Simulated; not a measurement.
# Single-point calculation, with input and output: BN

- system: BN (Pmn2₁, 8 atoms in the cell)
- method: DFT PBE, scalar-relativistic, plane waves, PAW, PAW set soft_1, no spin polarisation

The structure derives from an entry of the Crystallography Open Database. Figures and captions count atoms from 1; the log counts them from 0 in places.

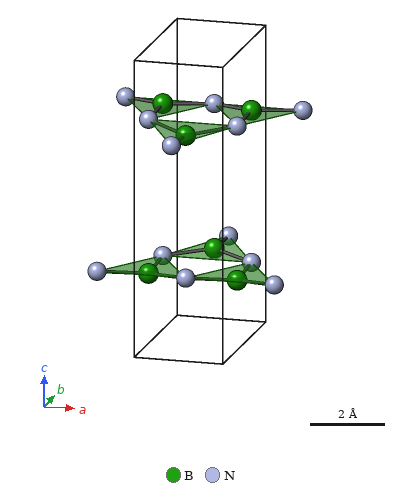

*The structure (polyhedral view of the cell of the calculation, seen slightly off an axis; polyhedra are completed across the faces of the cell). An atom can appear more than once, as a periodic image.*

### Input file
```yaml
crystal:
  lattice:
    - [2.511619352, 0.0, 0.0]
    - [0.0, 4.3502523269, 0.0]
    - [0.0, 0.0, 8.4203711562]
  atoms:
    - { symbol: B, position: [0.0, 0.3333333333, 0.235368816] }
    - { symbol: B, position: [0.5, 0.8333333333, 0.2606408611] }
    - { symbol: B, position: [0.5, 0.1666666667, 0.735368816] }
    - { symbol: B, position: [1.0, 0.6666666667, 0.7606408611] }
    - { symbol: "N", position: [0.0, 0.3333333333, 0.7547999284] }
    - { symbol: "N", position: [0.5, 0.8333333333, 0.7482796312] }
    - { symbol: "N", position: [0.5, 0.1666666667, 0.2547999284] }
    - { symbol: "N", position: [1.0, 0.6666666667, 0.2482796312] }
basis:
  ecutwfc: 520.0
kpoints:
  mp_grid: { grid: [10, 6, 4] }
hamiltonian:
  xc: pbe
  pseudopotentials: { kind: paw, paw: { folder: soft_1 } }
scf:
  occupations: { method: gaussian, width: 0.05 }
output:
  forces: true
  stress: true
  eigenvalues: true
  write_density: true
  write_potential: true
  elf: true
  volumetric_format: npy
```

Run as:
```bash
dft run input.yaml --threads 2 --pin off --max-ram 4096MiB --backend cpu --events-out ev --progress --plain --runs-dir out
```

### Log
```
Engine: dft, aarch64-unknown-linux-gnu
Pseudopotentials: kind: paw
Pseudopotential: B, paw, valence charge 3, recommended cutoff 420 eV (normal), [file]
Pseudopotential: N, paw, valence charge 5, recommended cutoff 420 eV (normal), [file]
Functional definition: PBE
  parameter kappa = 0.804
  parameter beta = 0.06672455060314922
  exchange = pbe_x(kappa = kappa, mu = beta*pi^2/3)
  correlation = pbe_c(beta = beta)
Crystal: 8 atoms, lattice volume = 92.002 Å³
Basis set: ecut = 520 eV, 2511 PW (Γ), exchange–correlation on 40×72×128 points (8 copies of the dense FFT grid, shifted against one another)
Bands: 24, of which v1, the nominal top of the filled ones, is band 16 counted from 1 (15 counted from 0)
Symmetry: 4 space group operations
Space group: Pmn21 (ITA 31), of the structure as read, at distance tolerance 4.5e-5 Å
k-points: 72 of 240 (time reversal used)
Non-local potential: B, projectors of the file, l = 0: 2, l = 1: 2, l = 2: 1
Non-local potential: N, projectors of the file, l = 0: 2, l = 1: 2, l = 2: 1
PAW form: soft (Blöchl's): semilocal exchange-correlation on the pseudo side does not see the compensation charge
PAW one-centre angular grid: B, 110 points (default); XC on 64 Gauss nodes
PAW one-centre angular grid: N, 110 points (default); XC on 64 Gauss nodes
Initial density: superposition of atomic densities (chi_scale 0.1, normalization cell, long waves kept (reshape's long-wave potential 0.03 eV rms))
Initial wavefunctions: pseudopotential atomic-orbital guess
Functional: x = pbe(κ = 0.804, μ = 0.2195149727645171), c = pbe(β = 0.06672455060314922)
SCF iter   1: F=—  HF=-2174.952222 eV  |F-HF|=—  |Δ(HF+E_count)|=         —  Δρ=1.29e-1  dr2=1.58e1  ethr=3.10e-3  ⟨swp⟩=6.4  Hψ=8963  notcnv=0  defer=10
preconditioner: auto → none  [insulator: Δε(μ)=5.498 eV  Ē_g=16.627 eV  σ=0.050 eV  W_gap=1.00  n_scr=16 (ndim 8)  ℏωp=21.9 eV  f_vac=0.091  D(μ)=0.00/eV (n_scr^D=0)  ε∞_Penn≈2.7]
SCF iter   2: F=—  HF=-2169.943502 eV  |F-HF|=—  |Δ(HF+E_count)|=    5.01e0  Δρ=6.49e-2  dr2=2.18e0  ethr=3.10e-3  ⟨swp⟩=3.5  Hψ=4822  notcnv=0  defer=261
SCF iter   3: F=—  HF=-2169.381132 eV  |F-HF|=—  |Δ(HF+E_count)|=   5.62e-1  Δρ=2.11e-2  dr2=2.38e-1  ethr=3.10e-3  ⟨swp⟩=2.1  Hψ=3346  notcnv=0  defer=261
SCF iter   4: F=—  HF=-2169.350254 eV  |F-HF|=—  |Δ(HF+E_count)|=   3.09e-2  Δρ=6.79e-3  dr2=2.13e-2  ethr=7.45e-4  ⟨swp⟩=3.1  Hψ=2897  notcnv=0  defer=261
SCF iter   5: F=—  HF=-2169.350892 eV  |F-HF|=—  |Δ(HF+E_count)|=   6.37e-4  Δρ=1.21e-3  dr2=1.04e-3  ethr=6.65e-5  ⟨swp⟩=2.9  Hψ=2915  notcnv=0  defer=261
SCF iter   6: F=—  HF=-2169.350789 eV  |F-HF|=—  |Δ(HF+E_count)|=   1.03e-4  Δρ=2.10e-4  dr2=3.09e-5  ethr=3.24e-6  ⟨swp⟩=2.2  Hψ=2429  notcnv=0  defer=261
SCF iter   7: F=—  HF=-2169.350768 eV  |F-HF|=—  |Δ(HF+E_count)|=   2.09e-5  Δρ=6.90e-5  dr2=2.95e-6  ethr=9.67e-8  ⟨swp⟩=2.0  Hψ=2731  notcnv=0  defer=261
SCF iter   8: F=—  HF=-2169.350768 eV  |F-HF|=—  |Δ(HF+E_count)|=   6.64e-7  Δρ=2.68e-5  dr2=2.03e-7  ethr=9.21e-9  ⟨swp⟩=2.1  Hψ=2422  notcnv=0  defer=261
SCF iter   9: F=-2169.350769 eV  HF=-2169.350769 eV  |F-HF|=1.08e-8  |Δ(HF+E_count)|=   2.31e-7  Δρ=5.86e-6  dr2=1.08e-8  ethr=3.13e-10  ⟨swp⟩=17.0  Hψ=14946  notcnv=0
SCF 1 converged in 9 iterations: F = -2169.350769 eV  dr2 = 1.08e-8
  greatest PAW one-centre occupation: 0.798 electrons in one spin orbital (limit 2), on the N atom at site 6 (counted from 0), in its partial waves of l = 0
```

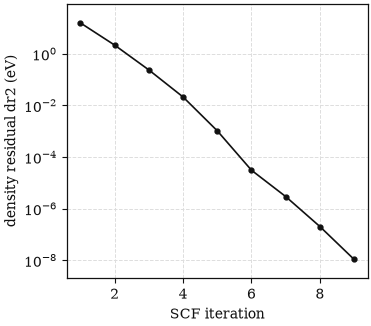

*Convergence of the self-consistent field: density residual dr2 against the SCF iteration.*

The residual falls at every step.

```
SCF converged after 9 iterations
Free energy (F): -2169.350769 eV
Harris-Foulkes:  -2169.350769 eV  (|F-HF|=1.08e-8)
Internal energy: -2169.350769 eV  (E = F + TS)
E sigma→0 (E₀):  -2169.350769 eV
Fermi energy:    4.266609 eV
--- Per-component energies (eV) ---
  E_band       = -145.931262
  E_kinetic    = 721.499178
  E_local      = -1859.918559  (includes V_loc(G=0)·N_el)
  E_nonlocal   = 172.209748
  E_hartree    = 683.538570
  E_xc         = -366.719943
  E_vxc        = -452.138502  (∫ρ·V_xc dr)
  E_paw        = -827.714328  (= ΣΔE_a)
  E_vpaw       = -94.660065  (= ΣTr[D̂ρ^β])
  E_aug_tail   = -0.000109  (compensation charges beyond the density's cutoff)
  E_ewald      = -692.245326
  E_smearing   = -0.000000  (= −TS)
  E_closure    = 0.000000  (closes the sum)
  Σ components = -2169.350769   (vs F -2169.350769, Δ=0.00e0)
--- Forces (eV/Å), atoms counted from 1 ---
  atom   1  B      0.00000000    -0.15885316     2.09016792
  atom   2  B      0.00000000    -0.10369143    -1.27015554
  atom   3  B      0.00000000     0.15885316     2.09016792
  atom   4  B      0.00000000     0.10369143    -1.27015554
  atom   5  N      0.00000000    -0.21227294    -0.98550057
  atom   6  N      0.00000000    -0.04444320     0.16560212
  atom   7  N      0.00000000     0.21227294    -0.98550057
  atom   8  N      0.00000000     0.04444320     0.16560212
  max |Σ_I F_I| component: 2.28e-4 eV/Å
--- Stress (GPa, compression-positive) ---
       -0.960832       0.000000      -0.000000
        0.000000      -1.044478      -0.000000
       -0.000000      -0.000000      -1.466720
  P = ⅓ Tr σ = -1.1573 GPa (-11.573 kbar)
--- Band table (eV; the first three rows and the last of 72) ---
  k-point 0: bands = ["-15.0922", "-15.0540", "-11.9984", "-11.9908", "-6.3373", "-6.3241", "-2.9526", "-2.3669", "-1.4967", "-1.4912", "0.8414", "0.8857", "1.2878", "1.2904", "1.8223", "2.0028", "5.9867", "7.2736", "7.8877", "10.0705", "11.8239", "12.3999", "12.6207", "13.9287"]
  k-point 1: bands = ["-15.0867", "-15.0597", "-11.9972", "-11.9919", "-6.3354", "-6.3261", "-2.8747", "-2.4617", "-1.4959", "-1.4920", "0.8492", "0.8804", "1.2882", "1.2900", "1.8472", "1.9750", "6.2128", "7.1220", "8.0404", "9.4639", "11.9325", "12.3264", "13.1133", "13.9287"]
  k-point 2: bands = ["-15.0732", "-15.0732", "-11.9946", "-11.9946", "-6.3307", "-6.3307", "-2.6765", "-2.6765", "-1.4939", "-1.4939", "0.8660", "0.8660", "1.2891", "1.2891", "1.9097", "1.9097", "6.7085", "6.7085", "8.5672", "8.5672", "12.1567", "12.1567", "13.6851", "13.6851"]
  k-point 71: bands = ["-12.0051", "-12.0051", "-11.9802", "-11.9802", "-6.3069", "-6.3069", "-6.2885", "-6.2885", "-1.6093", "-1.6093", "-1.5860", "-1.5860", "1.6286", "1.6286", "1.6803", "1.6803", "7.1076", "7.1076", "7.1824", "7.1824", "12.2076", "12.2076", "12.2589", "12.2589"]
```

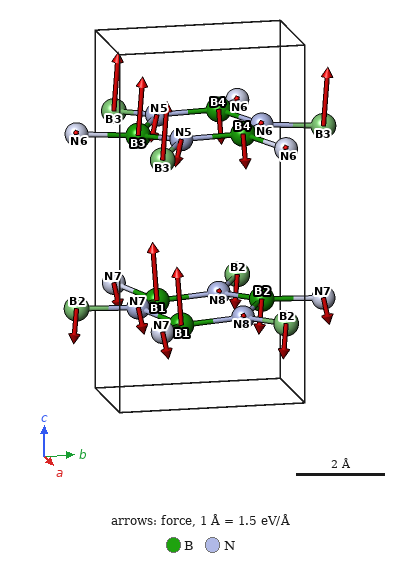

*Forces on the atoms as red arrows (ball-and-stick view of the cell of the calculation, seen slightly off an axis; neighbours outside the cell are drawn fainter; atoms are numbered from 1 in the order of the input).*

The largest act on B1, B3 (2.10 eV/Å); B2, B4 (1.27 eV/Å); N5, N7 (1.01 eV/Å). The geometry is not a stationary point of this energy.

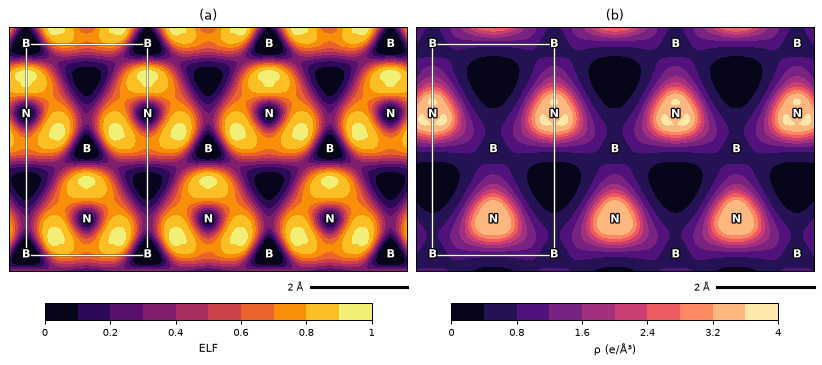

*(a) electron localisation function; (b) valence charge density (pseudo) on the (001) plane of the conventional cell.*

The section cuts through B and N sites. B–N (1.46 Å): ρ at the midpoint is about 1.7 e/Å³; the ELF peaks at about 0.95 between the atoms (a shared but strongly polarised pair). Away from the nuclei the density in this plane falls to 0.13 e/Å³ at its lowest. The fields are those of the smooth PAW valence density.

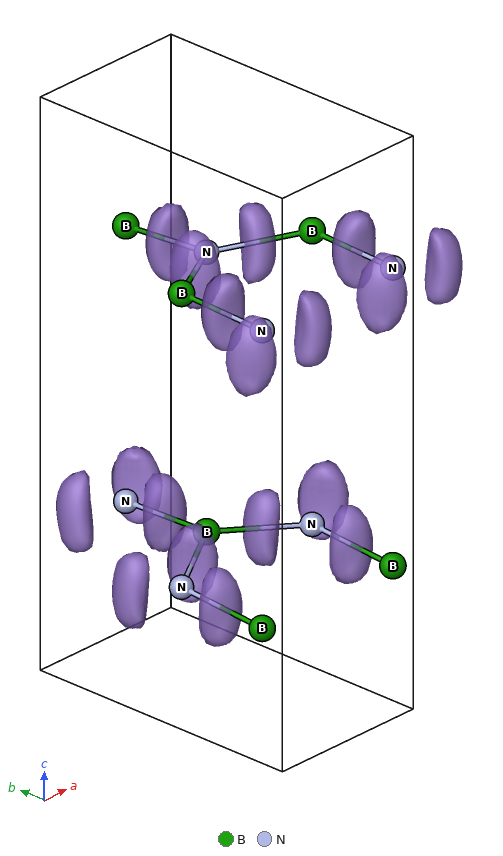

*Isosurface of the ELF at 0.85 (purple), seen at an oblique angle. Core shells and regions of very low density are left out. Sticks mark near contacts. The outline is the cell set on symmetry axes.*

Profiles from the grid: B–N (1.45 Å): the ELF peaks at about 0.95 between the atoms (a polar covalent bond).

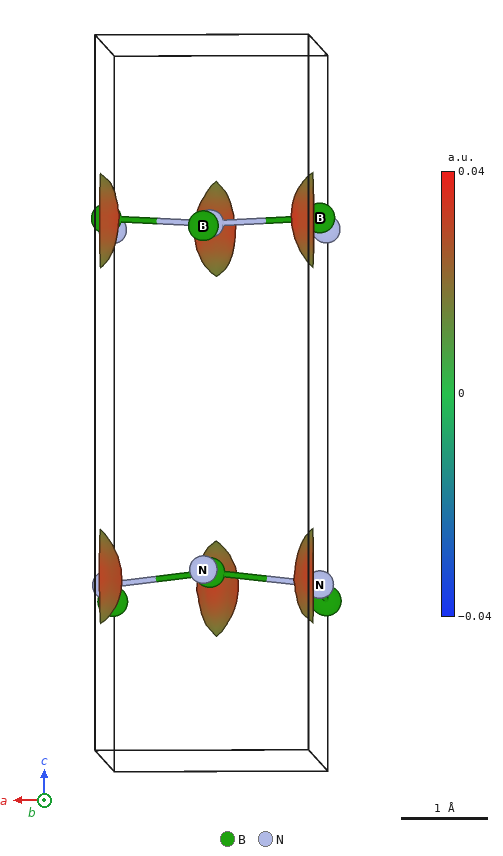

*Non-covalent interaction (NCI) plot: the surface where the reduced density gradient is 0.5, for densities under 0.05 a.u., coloured by sign(λ₂)ρ; seen at an oblique angle. The outline is the cell set on symmetry axes.*

### Key numbers

```tsv
quantity	value
outcome	converged
space group (tolerance 0.01 Å)	Pmn2₁ (31)
electrons treated	32
free energy	−2169.3508 eV
Fermi energy	4.267 eV
gap on the k-point mesh	3.44 eV
pressure	−1.16 GPa
largest force (length of the vector)	2.096 eV/Å
hardware	2 threads of Arm Neoverse N1, 98 GiB of memory available, shared host
wall time	27 s (CPU time 52 s)
peak memory	0.44 GiB
```
